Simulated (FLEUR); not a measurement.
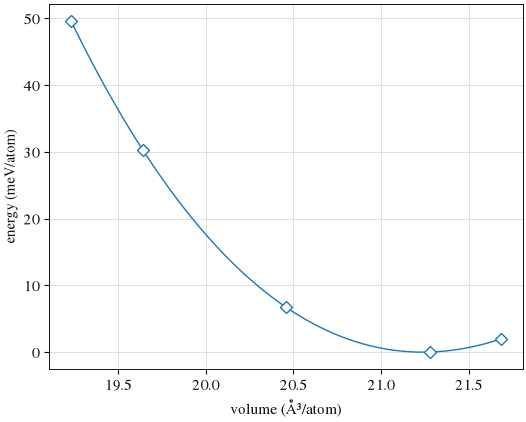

Plotted: energy against volume for P, space group Cmce (No. 64).

Cell as given: a = 5.708 Å, b = 5.708 Å, c = 4.544 Å, α = 90.00°, β = 90.00°, γ = 146.44°; 4 atoms.

How it was computed, with FLEUR MaX-R8.1 (later development tree): all-electron LAPW DFT, no spin polarisation; energies at scaled volumes of the given cell, shape and fractions fixed, counted from the fit's minimum, third-order Birch-Murnaghan fit. Level: PBE.

- k mesh: 8×8×6
- occupations: Fermi–Dirac
- smearing width: 0.05 eV
- potentials: all electron
- program settings: basis FLAPW, kmax 4 1/bohr

**Give the fitted equation-of-state parameters.**

A third-order Birch–Murnaghan fit gives V0 = 21.24 Å³/atom, B0 = 70.4 GPa and B′ = 4.3.

Caveats: small basis for a fit; shape and atomic fractions are frozen while scaling, which makes layered, chain and framework solids too stiff.
